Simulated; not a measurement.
## ZnGa2S4 (P-42m): Bi_Zn, q = 0

Aim: the structure, spin and electronic states of Bi_Zn in ZnGa2S4 (P-42m) with charge 0. The model is a cell of 56 host atoms with 1 Zn taken out and 1 Bi put in.

Program: an electronic-structure code. Level of theory: plane-wave PAW DFT, PBEsol; relaxation and single points of a defect supercell. Results are calculated unless marked as measured.

### Step 1. The structure

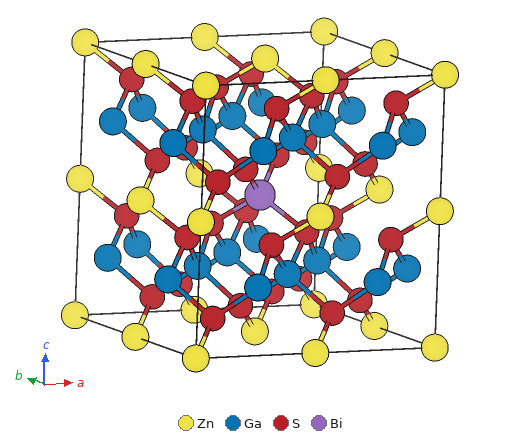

The cell as given, slightly off an axis (zinc yellow, gallium blue, sulfur red, bismuth purple). Bonds to atoms that aren't drawn are left out. Some periodic images of atoms are drawn too.

The cell holds 56 atoms: 7 Zn, 16 Ga, 32 S and 1 Bi. Cell: a = 10.316 Å, b = 10.316 Å, c = 10.649 Å, α = 90.0°, β = 90.0°, γ = 90.0°. It derives from ZnGa2S4 (space group P-42m). Nearest the centre at fractional (0.500, 0.500, 0.500): Bi50 at 0.00 Å, S34 at 2.32 Å, S21 at 2.32 Å, S11 at 2.32 Å, S54 at 2.32 Å, Ga30 at 3.71 Å, Ga37 at 3.71 Å, Ga24 at 3.71 Å.

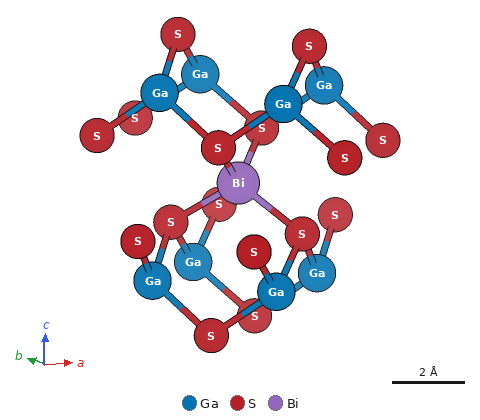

The atoms within 5 Å of the centre.

As a file:

```xyz
56
Lattice="10.3158 0.0000 0.0000 0.0000 10.3158 0.0000 0.0000 0.0000 10.6494" Properties=species:S:1:pos:R:3 pbc="T T T"
Zn    0.0000    0.0000    0.0000
Ga    0.0000    2.5790    2.6623
Ga    2.5790    0.0000    2.6623
S     3.7887    3.7887    1.2783
S     1.3692    1.3692    1.2783
S     1.3692    3.7887    4.0464
S     3.7887    1.3692    4.0464
Zn    0.0000    0.0000    5.3247
Ga    0.0000    2.5790    7.9870
Ga    2.5790    0.0000    7.9870
S     3.7887    3.7887    6.6030
S     1.3692    1.3692    6.6030
S     1.3692    3.7887    9.3710
S     3.7887    1.3692    9.3710
Zn    0.0000    5.1579    0.0000
Ga    0.0000    7.7369    2.6623
Ga    2.5790    5.1579    2.6623
S     3.7887    8.9466    1.2783
S     1.3692    6.5271    1.2783
S     1.3692    8.9466    4.0464
S     3.7887    6.5271    4.0464
Zn    0.0000    5.1579    5.3247
Ga    0.0000    7.7369    7.9870
Ga    2.5790    5.1579    7.9870
S     3.7887    8.9466    6.6030
S     1.3692    6.5271    6.6030
S     1.3692    8.9466    9.3710
S     3.7887    6.5271    9.3710
Zn    5.1579    0.0000    0.0000
Ga    5.1579    2.5790    2.6623
Ga    7.7369    0.0000    2.6623
S     8.9466    3.7887    1.2783
S     6.5271    1.3692    1.2783
S     6.5271    3.7887    4.0464
S     8.9466    1.3692    4.0464
Zn    5.1579    0.0000    5.3247
Ga    5.1579    2.5790    7.9870
Ga    7.7369    0.0000    7.9870
S     8.9466    3.7887    6.6030
S     6.5271    1.3692    6.6030
S     6.5271    3.7887    9.3710
S     8.9466    1.3692    9.3710
Zn    5.1579    5.1579    0.0000
Ga    5.1579    7.7369    2.6623
Ga    7.7369    5.1579    2.6623
S     8.9466    8.9466    1.2783
S     6.5271    6.5271    1.2783
S     6.5271    8.9466    4.0464
S     8.9466    6.5271    4.0464
Bi    5.1579    5.1579    5.3247
Ga    5.1579    7.7369    7.9870
Ga    7.7369    5.1579    7.9870
S     8.9466    8.9466    6.6030
S     6.5271    6.5271    6.6030
S     6.5271    8.9466    9.3710
S     8.9466    6.5271    9.3710
```

Known beforehand: the electronic dielectric constant, (6.37, 6.37, 6.30), and the static one, (9.81, 9.81, 9.20), computed on the host (DFPT, PBEsol).

The cell's shortest repeat is 10.3 Å.

The run is spin-polarised, with the moment locked to 1 μB.

### Step 2. Geometry, PBEsol

Each atom starts 0.03 Å or so off its site in a random direction: a symmetric start keeps its symmetry, and would miss off-centre moves and Jahn–Teller distortions. Forces are taken at the zone centre alone. The electron count is odd, so at least one spin is unpaired; this run locks the moment at 1 μB.

Contents of q0_M1.relax/input.yaml:

```yaml
crystal:
  lattice:
    - [5.15790127, 0.0, 0.0]
    - [0.0, 5.15790127, 0.0]
    - [0.0, 0.0, 5.32468089]
  atoms:
    - { symbol: Zn, position: [0.0, 0.0, 0.0] }
    - { symbol: Ga, position: [0.0, 0.5, 0.5] }
    - { symbol: Ga, position: [0.5, 0.0, 0.5] }
    - { symbol: S, position: [0.73454701, 0.73454701, 0.24007607] }
    - { symbol: S, position: [0.26545299, 0.26545299, 0.24007607] }
    - { symbol: S, position: [0.26545299, 0.73454701, 0.75992393] }
    - { symbol: S, position: [0.73454701, 0.26545299, 0.75992393] }
  supercell: [2, 2, 2]
  defects: [{ substitution: { at: 49, symbol: Bi } }]
basis:
  ecutwfc: 420
  xc_grid: 2
hamiltonian:
  xc: pbesol
kpoints:
  mp_grid: { grid: [1, 1, 1] }
magnetization:
  spin_polarized: true
  initial_magnetization: 1
  spin_locking: { lock_magnetization: hard }
scf:
  occupations: { method: fixed }
  max_iter: 100
output:
  forces: true
  charged_corrections: { epsilon: [6.37, 6.37, 6.3], static_epsilon: [9.81, 9.81, 9.2] }
relax:
  f_tol: 0.01
  max_steps: 80
  random_displacement: { amplitude: 0.03, seed: 818 }
checkpoint:
  write: "../q0_M1.relax.run"
  compress: false
  write_wavefunctions: true
  write_every: 100000
```

Run with:

```
$ dft run input.yaml --threads 4 --pin off --max-ram 6594MiB --backend cpu --events-out ev --progress --plain --runs-dir out
```

Numbers of over 12 decimals in the logs are rounded to 6 here.

The program printed:

```text
[... repeated set-up lines and file paths are left out, and long positions are rounded to six places ...]
Engine: dft, aarch64-unknown-linux-gnu
Pseudopotentials: kind: paw
Pseudopotential: Zn, paw, valence charge 12, recommended cutoff 420 eV (normal), Zn.paw
Pseudopotential: Ga, paw, valence charge 13, recommended cutoff 420 eV (normal), Ga.paw
Pseudopotential: S, paw, valence charge 6, recommended cutoff 420 eV (normal), S.paw
Pseudopotential: Bi, paw, valence charge 15, recommended cutoff 420 eV (normal), Bi.paw
Functional definition: PBEsol
  exchange = pbesol_x
  correlation = pbesol_c
Crystal: 56 atoms, lattice volume = 1133.260 Å³
Basis set: ecut = 420 eV, 22207 PW (Γ), exchange–correlation on 144×144×144 points (8 copies of the dense FFT grid, shifted against one another)
Bands: 306, of which v1, the nominal top of the filled ones, is band 250 counted from 1 (249 counted from 0)
Symmetry: 1 space group operations
k-points: 1
Non-local potential: Zn, projectors of the file, l = 0: 2, l = 1: 2, l = 2: 3, l = 3: 1
Non-local potential: Ga, projectors of the file, l = 0: 2, l = 1: 2, l = 2: 3, l = 3: 1
Non-local potential: S, projectors of the file, l = 0: 2, l = 1: 2, l = 2: 2
Non-local potential: Bi, projectors of the file, l = 0: 2, l = 1: 2, l = 2: 2, l = 3: 2
PAW form: soft (Blöchl's): semilocal exchange-correlation on the pseudo side does not see the compensation charge
PAW frozen core: Zn, regenerated for the run's functional, and the local potential with it (the file was generated under x = pbe(κ = 0.804, μ = 0.219515), c = pbe(β = 0.066725))
PAW frozen core: Ga, regenerated for the run's functional, and the local potential with it (the file was generated under x = pbe(κ = 0.804, μ = 0.219515), c = pbe(β = 0.066725))
PAW frozen core: S, regenerated for the run's functional, and the local potential with it (the file was generated under x = pbe(κ = 0.804, μ = 0.219515), c = pbe(β = 0.066725))
PAW frozen core: Bi, regenerated for the run's functional, and the local potential with it (the file was generated under x = pbe(κ = 0.804, μ = 0.219515), c = pbe(β = 0.066725))
PAW one-centre angular grid: Zn, 590 points (default); XC on 64 Gauss nodes
PAW one-centre angular grid: Ga, 590 points (default); XC on 64 Gauss nodes
PAW one-centre angular grid: S, 110 points (default); XC on 64 Gauss nodes
PAW one-centre angular grid: Bi, 590 points (default); XC on 64 Gauss nodes
Initial density: superposition of atomic densities (chi_scale 0.1, normalization cell, long waves kept (reshape's long-wave potential 0.27 eV rms))
Starting moments: Σ|m| = 1 μB on 56 of 56 sites
Initial wavefunctions: pseudopotential atomic-orbital guess
Functional: x = pbesol(κ = 0.804, μ = 0.123457), c = pbesol(β = 0.046)
SCF iter   1: F=—  HF=-123457.243175 eV  |F-HF|=—  |Δ(HF+E_count)|=         —  Δρ=1.90e-2 (↑1.89e-2 ↓1.90e-2)  dr2=3.44e1  dr2_m=2.70e-2  M=1.000 μB ∫|m|=1.071 μB  β_m=0.30  ethr=3.10e-3  ⟨swp⟩=5.0  Hψ=1748  notcnv=0  defer=108
preconditioner: auto → Resta (q_TF=auto, 2.380 Å⁻¹)  ε∞=4.7  [insulator: Δε(μ)=0.023 eV  Ē_g=12.892 eV  n_scr=252 (ndim 8)  ℏωp=24.6 eV  f_vac=0.000  ε∞_Penn≈4.7]
spin=Collinear: Resta preconditioning applied to the charge; magnetization (m = ρ↑ − ρ↓) channel mixes plain (no charge-response kernel on spin).
SCF iter   2: F=—  HF=-123452.072855 eV  |F-HF|=—  |Δ(HF+E_count)|=    5.17e0  Δρ=1.36e-2 (↑1.32e-2 ↓1.36e-2)  dr2=1.13e1  dr2_m=1.32e-2  M=1.000 μB ∫|m|=1.049 μB  β_m=0.50  ethr=3.10e-3  ⟨swp⟩=2.0  Hψ=676  notcnv=0  defer=108
SCF iter   3: F=—  HF=-123449.499148 eV  |F-HF|=—  |Δ(HF+E_count)|=    2.57e0  Δρ=4.77e-3 (↑4.66e-3 ↓4.77e-3)  dr2=1.25e0  dr2_m=1.76e-3  M=1.000 μB ∫|m|=1.104 μB  β_m=0.55  ethr=2.26e-3  ⟨swp⟩=3.0  Hψ=848  notcnv=0  defer=108
SCF iter   4: F=—  HF=-123449.307209 eV  |F-HF|=—  |Δ(HF+E_count)|=   1.92e-1  Δρ=1.76e-3 (↑1.76e-3 ↓1.70e-3)  dr2=1.49e-1  dr2_m=7.13e-4  M=1.000 μB ∫|m|=1.136 μB  β_m=0.64  ethr=2.51e-4  ⟨swp⟩=3.0  Hψ=932  notcnv=0  defer=108
SCF iter   5: F=—  HF=-123449.312797 eV  |F-HF|=—  |Δ(HF+E_count)|=   5.59e-3  Δρ=1.02e-3 (↑1.01e-3 ↓1.02e-3)  dr2=3.50e-2  dr2_m=1.84e-4  M=1.000 μB ∫|m|=1.143 μB  β_m=0.57  ethr=2.98e-5  ⟨swp⟩=3.0  Hψ=815  notcnv=0  defer=109
SCF iter   6: F=—  HF=-123449.304757 eV  |F-HF|=—  |Δ(HF+E_count)|=   8.04e-3  Δρ=3.10e-4 (↑3.03e-4 ↓3.10e-4)  dr2=4.48e-3  dr2_m=3.31e-5  M=1.000 μB ∫|m|=1.146 μB  β_m=0.77  ethr=7.01e-6  ⟨swp⟩=2.0  Hψ=935  notcnv=0  defer=109
SCF iter   7: F=—  HF=-123449.307370 eV  |F-HF|=—  |Δ(HF+E_count)|=   2.61e-3  Δρ=1.25e-4 (↑1.24e-4 ↓1.25e-4)  dr2=6.33e-4  dr2_m=9.98e-7  M=1.000 μB ∫|m|=1.145 μB  β_m=0.68  ethr=8.97e-7  ⟨swp⟩=2.0  Hψ=1015  notcnv=0  defer=109
SCF iter   8: F=—  HF=-123449.307974 eV  |F-HF|=—  |Δ(HF+E_count)|=   6.04e-4  Δρ=4.74e-5 (↑4.74e-5 ↓4.58e-5)  dr2=8.75e-5  dr2_m=2.82e-7  M=1.000 μB ∫|m|=1.145 μB  β_m=0.74  ethr=1.27e-7  ⟨swp⟩=2.0  Hψ=1001  notcnv=0  defer=108
SCF iter   9: F=—  HF=-123449.308027 eV  |F-HF|=—  |Δ(HF+E_count)|=   5.34e-5  Δρ=1.89e-5 (↑1.89e-5 ↓1.78e-5)  dr2=1.52e-5  dr2_m=1.36e-7  M=1.000 μB ∫|m|=1.144 μB  β_m=0.73  ethr=1.75e-8  ⟨swp⟩=2.0  Hψ=1001  notcnv=0  defer=108
SCF iter  10: F=-123449.308029 eV  HF=-123449.308031 eV  |F-HF|=2.41e-6  |Δ(HF+E_count)|=   3.82e-6  Δρ=8.44e-6 (↑8.44e-6 ↓8.34e-6)  dr2=2.44e-6  dr2_m=1.07e-8  M=1.000 μB ∫|m|=1.144 μB  ethr=5.01e-10  ⟨swp⟩=2.5  Hψ=2119  notcnv=0
SCF 1 converged in 10 iterations: F = -123449.308029 eV  dr2 = 2.44e-6
  greatest PAW one-centre occupation: 0.995 electrons in one spin orbital (limit 2), on the Ga atom at site 2 (counted from 0), in its partial waves of l = 2
relax step   1: F+E_penalty+E_count = -123449.30802857 eV  Δ(F+E_penalty+E_count) = +0.000e0 eV  max|allowed force component| = 3.323e0 eV/Å  Δτ_max = 0.0000 Å  (10 SCF iters, dr2 threshold 2.50e-6 eV, accepted)
[... the SCF cycles and remarks between the steps are left out from here to the last step ...]
relax step   2: F+E_penalty+E_count = -123452.08986513 eV  Δ(F+E_penalty+E_count) = -2.782e0 eV  max|allowed force component| = 1.186e0 eV/Å  Δτ_max = 0.1992 Å  (6 SCF iters, dr2 threshold 1.00e-4 eV, accepted)
relax step   3: F+E_penalty+E_count = -123452.67905056 eV  Δ(F+E_penalty+E_count) = -5.892e-1 eV  max|allowed force component| = 1.166e-1 eV/Å  Δτ_max = 0.1491 Å  (6 SCF iters, dr2 threshold 8.80e-5 eV, accepted)
relax step   4: F+E_penalty+E_count = -123452.69298465 eV  Δ(F+E_penalty+E_count) = -1.393e-2 eV  max|allowed force component| = 6.067e-2 eV/Å  Δτ_max = 0.0172 Å  (6 SCF iters, dr2 threshold 8.50e-7 eV, accepted)
relax step   5: F+E_penalty+E_count = -123452.69567664 eV  Δ(F+E_penalty+E_count) = -2.692e-3 eV  max|allowed force component| = 1.901e-2 eV/Å  Δτ_max = 0.0088 Å  (6 SCF iters, dr2 threshold 2.30e-7 eV, accepted)
SCF iter   1: F=—  HF=-123452.695386 eV  |F-HF|=—  |Δ(HF+E_count)|=         —  Δρ=9.63e-5 (↑8.95e-5 ↓9.63e-5)  dr2=1.77e-4  dr2_m=1.48e-6  M=1.000 μB ∫|m|=1.147 μB  β_m=0.30  ethr=3.86e-7  ⟨swp⟩=5.0  Hψ=1438  notcnv=0  defer=108
SCF iter   2: F=—  HF=-123452.695358 eV  |F-HF|=—  |Δ(HF+E_count)|=   2.77e-5  Δρ=6.95e-5 (↑6.49e-5 ↓6.95e-5)  dr2=9.43e-5  dr2_m=7.45e-7  M=1.000 μB ∫|m|=1.147 μB  β_m=0.65  ethr=3.56e-8  ⟨swp⟩=1.0  Hψ=668  notcnv=0  defer=108
SCF iter   3: F=—  HF=-123452.696095 eV  |F-HF|=—  |Δ(HF+E_count)|=   7.37e-4  Δρ=8.20e-6 (↑8.20e-6 ↓8.20e-6)  dr2=2.32e-6  dr2_m=1.54e-9  M=1.000 μB ∫|m|=1.147 μB  β_m=0.62  ethr=1.89e-8  ⟨swp⟩=2.0  Hψ=691  notcnv=0  defer=100
SCF iter   4: F=—  HF=-123452.696095 eV  |F-HF|=—  |Δ(HF+E_count)|=   4.92e-7  Δρ=4.77e-6 (↑4.71e-6 ↓4.77e-6)  dr2=7.27e-7  dr2_m=1.04e-9  M=1.000 μB ∫|m|=1.147 μB  β_m=0.57  ethr=4.64e-10  ⟨swp⟩=2.0  Hψ=977  notcnv=0  defer=100
SCF iter   5: F=—  HF=-123452.696095 eV  |F-HF|=—  |Δ(HF+E_count)|=   1.60e-7  Δρ=1.70e-6 (↑1.68e-6 ↓1.70e-6)  dr2=1.28e-7  dr2_m=2.50e-10  M=1.000 μB ∫|m|=1.147 μB  β_m=0.74  ethr=1.46e-10  ⟨swp⟩=2.0  Hψ=775  notcnv=0  defer=100
SCF iter   6: F=-123452.696095 eV  HF=-123452.696095 eV  |F-HF|=9.76e-9  |Δ(HF+E_count)|=   2.27e-8  Δρ=5.69e-7 (↑5.69e-7 ↓5.69e-7)  dr2=1.65e-8  dr2_m=1.43e-11  M=1.000 μB ∫|m|=1.147 μB  ethr=2.00e-11  ⟨swp⟩=3.0  Hψ=1608  notcnv=0
SCF 6 converged in 6 iterations: F = -123452.696095 eV  dr2 = 1.65e-8
relax step   6: F+E_penalty+E_count = -123452.69609454 eV  Δ(F+E_penalty+E_count) = -4.179e-4 eV  max|allowed force component| = 5.209e-3 eV/Å  Δτ_max = 0.0053 Å  (6 SCF iters, accepted)
NSCF: frozen V_eff on 1 k-points
the band table was solved once a step of the walk had ended and its energy, with any forces and stress, was formed, with the checks that follow a solve (2486 applications of the Hamiltonian). They found nothing against the state; [...]
SCF converged after 6 iterations
Stability checked in part: among states of this total moment the steps that led to this state did not find it unstable. No probe was made; neither looks for a lower state of another moment (fixed_total_moment; see scf.lower_state_search)
Magnetization: 1.0000 μB (250.0000 up, 249.0000 down)
Absolute magnetization: 1.0971 μB (∫|ρ↑−ρ↓|, with the PAW one-centre terms)
Spin contamination: 0.0002 ħ² per cell (⟨S²⟩ above its minimum at these occupations)
Per-site moments (μB) at R_I (Å): [(0.00201256, 0.955945), (0.011716, 0.940975), (0.011624, 0.941014), [... 53 left out ...]
Free energy (F): -123452.696095 eV
Harris-Foulkes:  -123452.696095 eV  (|F-HF|=9.76e-9)
Internal energy: -123452.696095 eV  (E = F + TS)
E sigma→0 (E₀):  -123452.696095 eV
Fermi energy:    7.979124 (↑ 7.979124, ↓ 5.972770) eV
--- Per-component energies (eV) ---
  E_band       = -1259.449755
  E_kinetic    = 6503.968874
  E_local      = -54861.751954  (includes V_loc(G=0)·N_el)
  E_nonlocal   = 12637.681851
  E_hartree    = 24276.461196
  E_xc         = -5272.615633
  E_vxc        = -4238.747953  (∫ρ·V_xc dr)
  E_paw        = -72963.682848  (= ΣΔE_a)
  E_vpaw       = -9853.523585  (= ΣTr[D̂ρ^β])
  E_aug_tail   = -0.004817  (compensation charges beyond the density's cutoff)
  E_ewald      = -33794.214024
  E_core_change = 21.461260  (= ΣΔE_core)
  E_smearing   = -0.000000  (= −TS)
  E_closure    = -0.000000  (closes the sum)
  Σ components = -123452.696095   (vs F -123452.696095, Δ=0.00e0)
--- Forces (eV/Å), atoms counted from 1 ---
  atom   1  Zn    -0.00306720    -0.00079056     0.00344645
  atom   2  Ga     0.00127736     0.00176658     0.00236023
  [... 8 atoms left out ...]
  atom  11  S      0.00007869    -0.00095061     0.00249915
  [... 5 atoms left out ...]
  atom  17  Ga     0.00315008     0.00143073    -0.00241585
  [... 3 atoms left out ...]
  atom  21  S     -0.00000094     0.00426921    -0.00354512
  [... 2 atoms left out ...]
  atom  24  Ga    -0.00003834     0.00185061    -0.00520886
  [... 5 atoms left out ...]
  atom  30  Ga    -0.00077049     0.00205983     0.00407754
  [... 3 atoms left out ...]
  atom  34  S     -0.00156461     0.00038219    -0.00100066
  [... 2 atoms left out ...]
  atom  37  Ga    -0.00094749     0.00128769    -0.00168378
  [... 7 atoms left out ...]
  atom  45  Ga    -0.00319027     0.00272846     0.00119333
  [... 4 atoms left out ...]
  atom  50  Bi     0.00224465     0.00045765    -0.00121518
  [... 3 atoms left out ...]
  atom  54  S      0.00113394    -0.00047909     0.00053981
  [... 2 atoms left out ...]
  max |Σ_I F_I| component: 1.21e-5 eV/Å
--- Band table (eV) ---
  k-point 0 ↑: bands = ["-16.6295", "-16.6225", "-16.6224", "-16.5972", [... 298 left out ...] "12.2474", "12.3223", "12.3396", "12.4719"]
  k-point 0 ↓: bands = ["-16.6292", "-16.6223", "-16.6222", "-16.5972", [... 298 left out ...] "12.2685", "12.3527", "12.3611", "12.5000"]
--- Relaxed structure (6 steps of the walk, 6 accepted, 0 SCFs on fresh bases) ---
  F+E_penalty+E_count = -123452.69609454 eV   max|allowed force component| = 5.209e-3 eV/Å
  atoms:
    - { symbol: Zn, position: [-0.000175, -0.000223, -0.000218] }
    - { symbol: Ga, position: [-3.9546617262341565e-5, 0.248573, 0.249263] }
    [... 8 atoms left out ...]
    - { symbol: S, position: [0.347058, 0.347093, 0.634596] }
    [... 5 atoms left out ...]
    - { symbol: Ga, position: [0.242781, 0.499760, 0.242700] }
    [... 3 atoms left out ...]
    - { symbol: S, position: [0.347251, 0.652209, 0.365331] }
    [... 2 atoms left out ...]
    - { symbol: Ga, position: [0.242772, 0.499628, 0.757232] }
    [... 5 atoms left out ...]
    - { symbol: Ga, position: [0.500091, 0.242708, 0.242357] }
    [... 3 atoms left out ...]
    - { symbol: S, position: [0.652670, 0.346981, 0.364952] }
    [... 2 atoms left out ...]
    - { symbol: Ga, position: [0.499553, 0.242747, 0.757285] }
    [... 7 atoms left out ...]
    - { symbol: Ga, position: [0.756911, 0.499618, 0.242430] }
    [... 4 atoms left out ...]
    - { symbol: Bi, position: [0.499994, 0.499544, 0.499911] }
    [... 3 atoms left out ...]
    - { symbol: S, position: [0.652565, 0.652414, 0.634607] }
    [... 2 atoms left out ...]
```

Run time: 89 s. Hardware: 4 threads of Arm Neoverse V1, shared host; peak memory 2.3 GiB; 5.8 min of CPU time.

Relaxation path:

```tsv
step	energy less that of the first step (eV)	largest force component (eV/Å)
1	0.0000	3.3230
2	-2.7818	1.1865
3	-3.3710	0.1166
4	-3.3850	0.0607
5	-3.3876	0.0190
6	-3.3881	0.0052
```

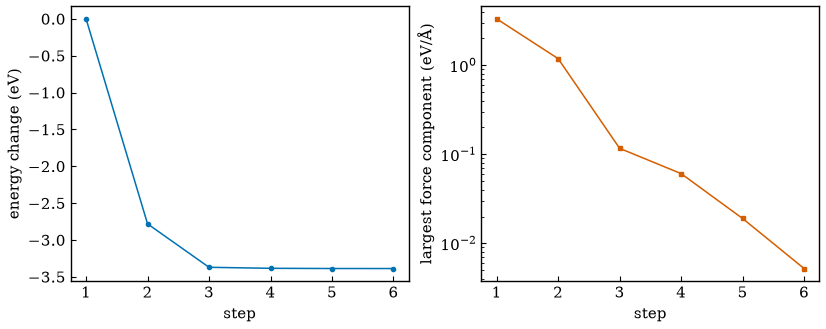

Energy and largest force along the relaxation.

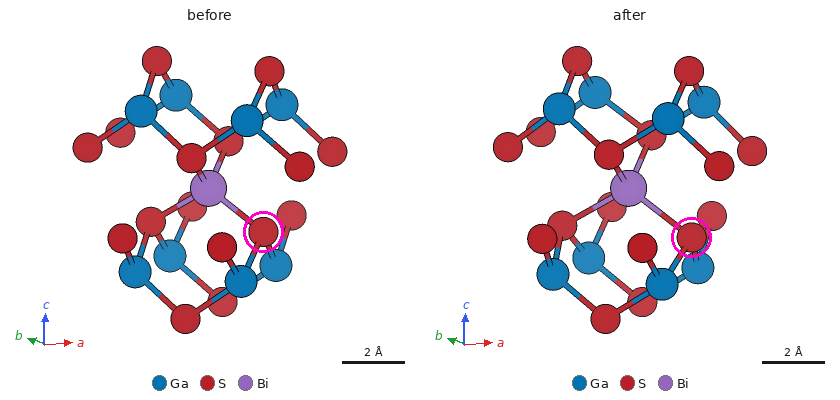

Before and after: the atoms that start within 5 Å of the centre. S34, which moves most, is ringed if it is among them.

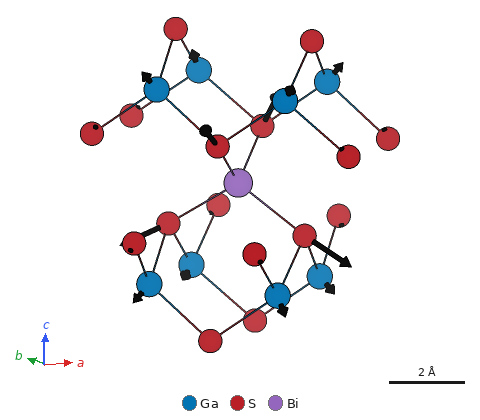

Displacements in the relaxation from the typed sites near the centre, exaggerated, the mean shift taken out; the longest in the cell stands for 0.33 Å.

The atoms that moved most (Å, from the sites as typed, ahead of the random displacement, the mean shift of all atoms taken out):

```tsv
atom	dx	dy	dz	length
S34	0.208	-0.207	-0.158	0.333
S11	-0.207	-0.206	0.156	0.331
S54	0.206	0.206	0.157	0.331
S21	-0.205	0.203	-0.154	0.327
Ga30	0.003	-0.073	-0.080	0.108
Ga45	0.073	-0.001	-0.079	0.108
Ga52	0.072	0.001	0.080	0.107
Ga37	-0.003	-0.072	0.079	0.107
```

The largest force component ends at 0.0052 eV/Å, within the tolerance of 0.01 eV/Å. The energy fell by 3.39 eV, counted from the randomly displaced start.

Neighbours of Bi50 at the end:

```tsv
atom	distance (Å)
S21	2.649
S11	2.649
S54	2.650
S34	2.650
Ga37	3.812
Ga52	3.812
Ga30	3.813
Ga45	3.813
Ga17	3.814
Ga51	3.814
Ga24	3.814
Ga44	3.815
```

(Continued in part 2 of 2.)

[Logs are printed without paths, hosts, clocks, repeated set-up lines and the standing remarks that a program may print on its own settings, such as how far it seeks lower states.]

[Hosts, paths, dates, database ids (printed as entryN), source tags and the programs' standing remarks are cut or masked in the printed files.]

[A defect's name tells the site on which it was built; relaxed atoms can leave that site.]

[For some hosts the program warned that the k-mesh of the response run may be too coarse for force constants and the static dielectric constant; such warnings are not shown here.]
